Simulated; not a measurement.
# Al2O3 (R-3c):Sr_Al, thermodynamic levels from a 80-atom cell

Charge states of Sr_Al in Al2O3 (R-3c), set against the band edges. Model: a cell of 80 host atoms with 1 Al taken out and 1 Sr put in.

Program: an electronic-structure code. Level of theory: place-levels on PBEsol runs: charge-transition levels and formation energies with image-charge correction and potential alignment at the atomic sites; PAW set soft_1. Results are calculated unless marked as measured.

The experiments to compare with:

For Al2O3, alpha (corundum) (high-purity reference sample), “Multi-petahertz electron interference in Cr:Al2O3 solid-state material” (2018, pmc:5906618) quotes earlier work: band gap (optical band gap of host from absorption) 8.7 eV [literature value quoted for a high-purity sample; optical absorption edge, temperature …].

Report form: the programs' logs are mostly left out.

### 1. The structure

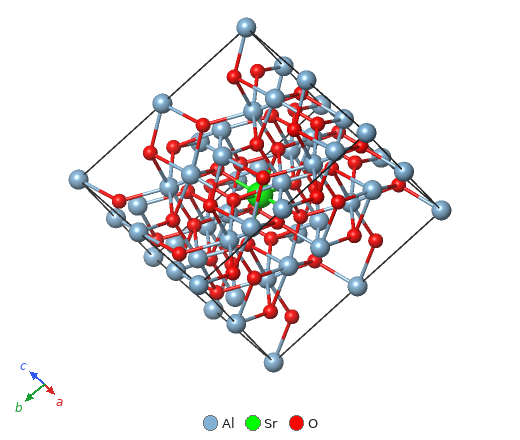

Start, viewed from a free direction; aluminium light blue, strontium green, oxygen red. Bonds to atoms that aren't drawn are left out. Some periodic images of atoms are drawn too.

The cell holds 80 atoms: 31 Al, 1 Sr and 48 O. Its edges and angles: a = 10.278 Å, b = 10.278 Å, c = 10.278 Å, α = 55.3°, β = 55.3°, γ = 55.3°. It derives from Al2O3 (space group R-3c). Nearest the centre at fractional (0.426, 0.426, 0.426): Sr2 at 0.00 Å, O49 at 1.86 Å, O20 at 1.86 Å, O26 at 1.86 Å, O47 at 1.97 Å, O25 at 1.97 Å, O18 at 1.97 Å, Al1 at 2.66 Å.

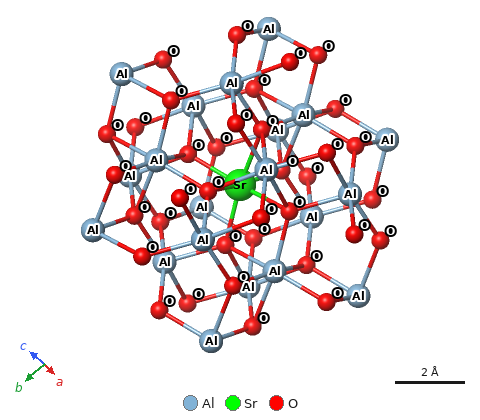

The atoms within 5 Å of the centre.

Screening for the image-charge correction: ε∞ = (3.29, 3.29, 3.26), ε0 = (9.66, 9.66, 11.75), from a response run on this crystal (DFPT, PBEsol) at that run's own cell.

The cell's shortest repeat is 9.5 Å.

### 2. Charge states

A transition level is the Fermi level at which two charge states cost the same, so each charge needs its own total energy, at its own relaxed structure.

Random displacements of about 0.05 Å break the site symmetry at the start, so that the relaxation can reach a distorted minimum if there is one. Forces are taken at one point at (¼, ¼, ¼). The cell holds 1 electron more than the neutral one, with a uniform background that keeps it neutral on the whole.

The sampling was tested on the host first: at the k-points planned (1x1x1 shifted 0.25 0.25 0.25) its energy lies 0.004 eV an atom from the dense-mesh value, under the bound of 0.02 eV set for this test; that bounds the host's error, not the defect's.

One state's input; the others differ in charge, spin, start and seed, and in occupations where the table says so.

File qm1.relax/input.yaml:

```yaml
crystal:
  lattice:
    - [4.77330533, 2.75586912, 8.67524507]
    - [-4.77330533, 2.75586912, 8.67524507]
    - [0.0, -5.51173823, 8.67524507]
  atoms:
    - { symbol: Al, position: [0.3239766, 0.3239766, 0.3239766] }
    - { symbol: Sr, position: [0.4260234, 0.4260234, 0.4260234] }
[... 8 atom lines left out ...]
    - { symbol: Al, position: [0.3239766, 0.3239766, 0.8239766] }
[... 4 atom lines left out ...]
    - { symbol: O, position: [0.47208415, 0.125, 0.77791585] }
[... 1 atom line left out ...]
    - { symbol: O, position: [0.375, 0.22208415, 0.52791585] }
[... 1 atom line left out ...]
    - { symbol: O, position: [0.27791585, 0.47208415, 0.625] }
    - { symbol: Al, position: [0.3239766, 0.8239766, 0.3239766] }
[... 3 atom lines left out ...]
    - { symbol: O, position: [0.22208415, 0.52791585, 0.375] }
    - { symbol: O, position: [0.47208415, 0.625, 0.27791585] }
[... 2 atom lines left out ...]
    - { symbol: O, position: [0.125, 0.77791585, 0.47208415] }
[... 3 atom lines left out ...]
    - { symbol: Al, position: [0.0739766, 0.5739766, 0.5739766] }
[... 4 atom lines left out ...]
    - { symbol: O, position: [0.375, 0.72208415, 0.52791585] }
[... 2 atom lines left out ...]
    - { symbol: Al, position: [0.8239766, 0.3239766, 0.3239766] }
[... 5 atom lines left out ...]
    - { symbol: O, position: [0.52791585, 0.375, 0.22208415] }
[... 1 atom line left out ...]
    - { symbol: O, position: [0.625, 0.27791585, 0.47208415] }
    - { symbol: O, position: [0.77791585, 0.47208415, 0.125] }
[... 2 atom lines left out ...]
    - { symbol: Al, position: [0.5739766, 0.0739766, 0.5739766] }
[... 3 atom lines left out ...]
    - { symbol: O, position: [0.52791585, 0.375, 0.72208415] }
[... 5 atom lines left out ...]
    - { symbol: Al, position: [0.5739766, 0.5739766, 0.0739766] }
[... 1 atom line left out ...]
    - { symbol: O, position: [0.72208415, 0.52791585, 0.375] }
[... 14 atom lines left out ...]
    - { symbol: O, position: [0.77791585, 0.97208415, 0.625] }
  host:
    repeats: [2, 2, 2]
    atoms:
      - { symbol: Al, position: [0.6479532, 0.6479532, 0.6479532] }
      - { symbol: Al, position: [0.8520468, 0.8520468, 0.8520468] }
      # ... 8 more atoms of the perfect host
total_charge: -1
basis:
  ecutwfc: 420
  xc_grid: 2
hamiltonian:
  xc: pbesol
  pseudopotentials: { kind: paw, paw: { folder: soft_1 }, xc_functional: pbe }
kpoints:
  mp_grid: { grid: [1, 1, 1], shift: [0.25, 0.25, 0.25] }
scf:
  occupations: { method: fixed }
  max_iter: 100
output:
  forces: true
  charged_corrections:
    epsilon: [3.29, 3.29, 3.26]
    static_epsilon: [9.66, 9.66, 11.75]
    defect_position: [0.426023, 0.426023, 0.426023]
relax:
  f_tol: 0.02
  max_steps: 80
  random_displacement: { amplitude: 0.05, seed: 2352 }
checkpoint:
  write: "../qm1.relax.run"
  compress: false
  write_wavefunctions: true
  write_every: 100000
```

Run with:

```
$ dft run input.yaml --threads 4 --pin off --max-ram 7536MiB --backend cpu --events-out ev --progress --plain --runs-dir out
```

Defect states can disperse in a cell of this size, so the energy is taken again at a 2×2×2 shifted mesh, on the relaxed structure.

The run of this state that the levels use, under PBEsol:

File qm1.point/input.yaml:

```yaml
crystal:
  checkpoint: "../qm1.relax.run"
  host: checkpoint
total_charge: -1
basis:
  ecutwfc: 420
  xc_grid: 2
hamiltonian:
  xc: pbesol
  pseudopotentials: { kind: paw, paw: { folder: soft_1 }, xc_functional: pbe }
kpoints:
  mp_grid: { grid: [2, 2, 2], shift: [0.5, 0.5, 0.5] }
scf:
  occupations: { method: fermi_dirac, width: 0.01 }
  max_iter: 100
output:
  forces: true
  eigenvalues: true
  charged_corrections:
    epsilon: [3.29, 3.29, 3.26]
    static_epsilon: [9.66, 9.66, 11.75]
    defect_position: [0.426023, 0.426023, 0.426023]
  eigenstates: { localisation: true }
  populations: true
  band_densities: [{ bands: [v1, v1] }, { bands: [c1, c1] }]
  write_density: true
  write_potential: true
  volumetric_format: npy
  elf: true
checkpoint:
  read: "../qm1.relax.run"
  write: "../qm1.point.run"
  compress: false
  write_wavefunctions: false
  write_every: 100000
```

Relaxations under PBEsol at one point at (¼, ¼, ¼); times on 4 threads of Arm Neoverse V1, shared host:

```csv
charge,moment (μB),occupations,outcome,steps,largest displacement against the far atoms (Å),time
−1,0,fixed,converged,6,0.48,60 s
0,1,fixed,converged,19,0.51,7.8 min
+1,0,fixed,converged,7,0.46,2.3 min
+1,2,fixed,converged,9,0.48,4.9 min
```

Single points under PBEsol at a 2×2×2 shifted mesh; times on 4 threads of Arm Neoverse V1, shared host:

```
charge  moment (μB)  occupations    outcome     time
    −1            0  fermi-dirac  converged     79 s
     0            1  fermi-dirac  converged  3.2 min
    +1            0  fermi-dirac  converged     73 s
    +1            2  fermi-dirac  converged  2.5 min
```

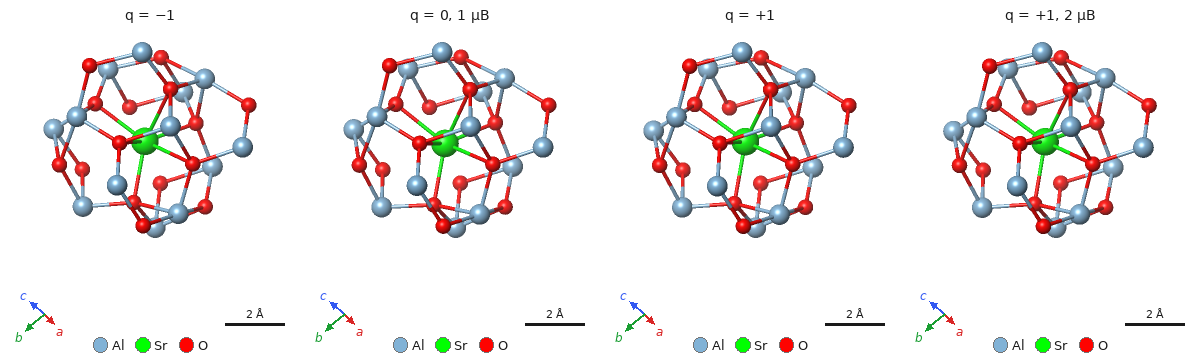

The structures near the centre after relaxation with PBEsol, by charge.

Distances (Å) from Sr2 to the nearest atoms after relaxation with PBEsol:

| charge | moment (μB) | 1. | 2. | 3. | 4. | 5. | 6. |
| --- | --- | --- | --- | --- | --- | --- | --- |
| −1 | 0 | O 2.14 | O 2.14 | O 2.14 | O 2.45 | O 2.45 | O 2.45 |
| 0 | 1 | O 2.14 | O 2.15 | O 2.15 | O 2.42 | O 2.43 | O 2.47 |
| +1 | 0 | O 2.15 | O 2.15 | O 2.15 | O 2.41 | O 2.42 | O 2.42 |
| +1 | 2 | O 2.16 | O 2.16 | O 2.16 | O 2.42 | O 2.42 | O 2.42 |

### 3. Placing the levels, PBEsol

A charged cell interacts with its images and the background, and its potential has another zero than the host's. place-levels removes the first by a point-charge model, screened by the static dielectric constant since the ions have relaxed around the charge, and the second by comparing potentials at atoms far from the defect.

The host is a run of the defect-free crystal in the same cutoffs, grids and k-points, so that basis and sampling errors cancel in part in the differences. The host is run in a cell of 10 atoms on a matching mesh. Its band edges are searched through the zone by a band path, so the gap is smaller than, or equal to, that on the mesh. Chemical potentials are energies per atom of Al (fcc) and Sr (fcc), run with the same functional and cutoff.

File levels.point.yaml:

```yaml
host:
  run: host.point.run
states: [qm1.point.run, q0_M1.point.run, qp1.point.run, qp1_M2.point.run]
geometry_from:
  qm1.point.run: qm1.relax.run
  q0_M1.point.run: q0_M1.relax.run
  qp1.point.run: qp1.relax.run
  qp1_M2.point.run: qp1_M2.relax.run
  host.point.run: host.relax.run
chemical_potentials:
  Al:
    energy: -524.554572
    dataset: <sha256 of the dataset>
  Sr:
    energy: -3492.234176
    dataset: "<sha256 of the dataset>"
epsilon: [3.29, 3.29, 3.26]
static_epsilon: [9.66, 9.66, 11.75]
vertical:
  - { from: qm1.point.run, to: qm1.point_neutral.run }
  - { from: qp1.point.run, to: qp1.point_neutral.run }
  - { from: qp1_M2.point.run, to: qp1_M2.point_neutral.run }
```

Run with:

```
$ dft place-levels levels.point.yaml -- --threads 4 --pin off --max-ram 7536MiB
```

Run time: 0.51 s. Hardware: 4 threads of Arm Neoverse V1, shared host.

Levels between the charges placed, in eV above the valence top:

```csv
,gap (eV),(+1/0),(0/−1)
PBEsol,6.04,0.27,0.89
```

Corrections by state:

```
charge  moment (μB)  image terms and alignment (eV)  band filling (eV)                                ε used  over the lowest of its charge, as the program ranks them, band filling apart (eV)
    +1          2.0                           0.400                  -  principal values (9.66, 9.66, 11.75)                                                                              0.000
     0          1.0                           0.000                  -                                     -                                                                              0.000
    −1          0.0                          -0.005                  -  principal values (9.66, 9.66, 11.75)                                                                              0.000
    +1          0.0                           0.400                  -  principal values (9.66, 9.66, 11.75)                                                                              0.101
```

The charged structures listed were also run neutral, and place-levels reads from each pair, by the potential or the spins, how wide the charge is by which they differ; that can be the carrier of either run.

```
charge  rms radius (Å)  spread where it is widest against the cell (Å)  wide from (Å)  reading
    +1             3.7                                            2.14           1.36     wide
    −1             3.6                                            2.10           1.36     wide
```

The neutral runs of these pairs need not share the spin of the lowest neutral state, and very wide values only mean spread over the cell.

From the program's caveats on the states, each cut to its opening words:

- charge +1 (2 μB), −1: it parts from the run at its places by a charge that spreads by about 2.1 Å along one vector (1.4 Å or more is wide), by its potential at epsilon [3.29, 3.29, [...]
- charge +1 (2 μB): its alignment with the host at atomic sites is doubtful: the mean over the far sites moves by -0.0851 eV from their farther parts to their nearer, more than [...]
- charge +1 (2 μB): the far atoms show a dipole or second moment of the defect's charge, for which the correction takes or leaves out 0.191 eV: further moments aren't read, and [...]
- charge +1 (2 μB), 0 (1 μB): its displacements don't fall off away from the defect: farther atoms stand 0.025 Å off the host's places
- charge 0 (1 μB): its alignment with the host at atomic sites is doubtful: the mean over the far sites moves by -0.0993 eV from their farther parts to their nearer, more than [...]
- charge −1: its alignment with the host at atomic sites is doubtful: the mean over the far sites moves by -0.1091 eV from their farther parts to their nearer, more than [...]
- charge −1: its displacements don't fall off away from the defect: farther atoms stand 0.024 Å off the host's places
- charge +1: it parts from the run at its places by a charge that spreads by about 2.3 Å along one vector (1.4 Å or more is wide), by its potential at epsilon [3.29, 3.29, [...]
- charge +1: its alignment with the host at atomic sites is doubtful: the mean over the far sites moves by -0.0870 eV from their farther parts to their nearer, more than [...]
- charge +1: its displacements don't fall off away from the defect: farther atoms stand 0.023 Å off the host's places

The host's formation energy from the elements is -3.093 eV per atom; it sets how far the chemical potentials can move.

Limit set by the element alone; other compounds of these elements are not counted. Chemical potentials from the elements' reference states: Al 0.00 eV, O -5.15 eV, Sr 0.00 eV. Formation energy by charge state (Al-rich; gap 6.04 eV):

```
charge  at valence top (eV)  at conduction bottom (eV)  correction included (eV)
    +1                 6.05                      12.09                      0.40
     0                 6.31                       6.31                      0.00
    −1                 7.20                       1.17                      0.00
```

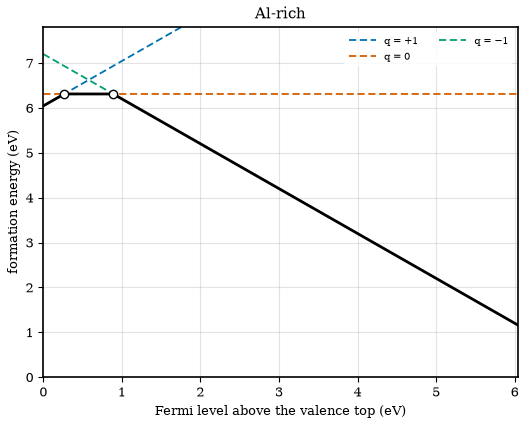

Formation energy against Fermi level; the thick line follows the lowest charge state and circles mark the transition levels.

Limit set by the element alone; other compounds of these elements are not counted. Chemical potentials from the elements' reference states: O 0.00 eV, Al -7.73 eV, Sr 0.00 eV. Formation energy by charge state (O-rich; gap 6.04 eV):

| charge | at valence top (eV) | at conduction bottom (eV) | correction included (eV) |
| --- | --- | --- | --- |
| +1 | -1.68 | 4.35 | 0.40 |
| 0 | -1.42 | -1.42 | 0.00 |
| −1 | -0.53 | -6.57 | 0.00 |

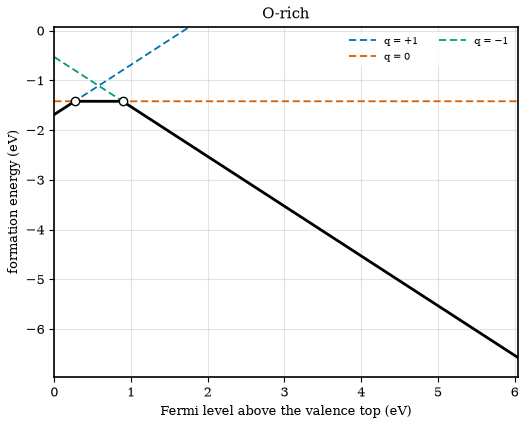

Formation energy against Fermi level; the thick line follows the lowest charge state and circles mark the transition levels.

### 4. Effect of the sampling

The relaxations' own energies give the levels at their sampling, for comparison.

File levels.relax_mesh.yaml:

```yaml
host:
  run: host.relax.run
states: [qm1.relax.run, q0_M1.relax.run, qp1.relax.run, qp1_M2.relax.run]
chemical_potentials:
  Al:
    energy: -524.554572
    dataset: <sha256 of the dataset>
  Sr:
    energy: -3492.234176
    dataset: "<sha256 of the dataset>"
```

Run with:

```
$ dft place-levels levels.relax_mesh.yaml -- --threads 4 --pin off --max-ram 7536MiB
```

Run time: 0.16 s. Hardware: 4 threads.

Levels between neighbouring charges, in eV above the valence top:

|  | gap (eV) | (+1/0) | (0/−1) |
| --- | --- | --- | --- |
| one point at (¼, ¼, ¼) | 6.04 | 0.39 | 0.96 |
| a 2×2×2 shifted mesh | 6.04 | 0.27 | 0.89 |

Going from one point at (¼, ¼, ¼) to a 2×2×2 shifted mesh moves the levels that carry no band-filling term by up to 0.13 eV and formation energies against the elements by up to 0.22 eV.

### 5. What came out

| Property | Result |
| --- | --- |
| gap of the host | 6.04 eV (PBEsol) |
| level (plus 1/0) | 0.27 eV above the valence top |
| level (0/minus 1) | 0.89 eV above the valence top |
| lowest of the charges placed, just above the valence top (0.02 eV) | +1 |
| lowest of the charges placed, just below the conduction bottom (0.02 eV) | −1 |
| lowest formation energy at mid-gap of the charges run, Al-rich | 4.18 eV |
| lowest formation energy at mid-gap of the charges run, O-rich | -3.55 eV |

What this shows: Of the charges placed (−1, 0 and +1), the lowest changes at 0.27 eV (+1/0) and 0.89 eV (0/−1) above the valence top, in a gap of 6.04 eV. (+1/0) lies nearer to a band edge than the share of the finite-size correction in it (0.40 eV), and that correction holds for a localised charge alone. Charges above +1 and below −1 were not placed, so these runs say nothing of levels that involve them. States placed: +1 at 2 μB and 0 μB; 0 at 1 μB; −1 at 0 μB. Other spin states or structures, where not listed, weren't placed. Sr is taken at its element; compounds, which aren't counted here, bound the chemical potentials and would shift these formation energies. The lowest formation energy (O-rich) is negative across the gap, so the defect would form by itself: these chemical potentials lie beyond what competing compounds allow, or the host is unstable against it. Going from one point at (¼, ¼, ¼) to a 2×2×2 shifted mesh moves the levels that carry no band-filling term by up to 0.13 eV and formation energies against the elements by up to 0.22 eV. The program doubts the alignment of potentials for at least one state, a sign that the cell is small. Limits: PBEsol makes the gap too small and tends to spread out bound carriers; where a gas molecule sets a chemical potential or the host's formation energy, its binding is uncorrected; force components of up to 0.23 eV/Å remain in a run at the final settings.

Comparison with the measured values:

| quantity | measured | PBEsol |
| --- | --- | --- |
| band gap (least gap of the host; the measured gap is an optical one, which needn't be the least gap) (eV) | 8.7 | 6.04 (-2.66 eV) |

Measured values from pmc:5906618 (2018).

How well it matches: The band gap is off by -2.66 eV: a clear miss. Local and semilocal functionals usually give gaps below the measured ones. An optical gap can lie under the band gap by the exciton's binding. Zero-point and thermal motion shift the measured gap.

[Logs are printed without paths, hosts, clocks, repeated set-up lines and the standing remarks that a program may print on its own settings, such as how far it seeks lower states.]

[Hosts, paths, dates, database ids (printed as entryN), source tags and the programs' standing remarks are cut or masked in the printed files.]

[Where a table of states has a column of steps, it counts the stored structures, which are thinned; the runs took as many ionic steps or more.]

[A defect's name tells the site on which it was built; relaxed atoms can leave that site.]

[For some hosts the program warned that the k-mesh of the response run may be too coarse for force constants and the static dielectric constant; such warnings are not shown here.]
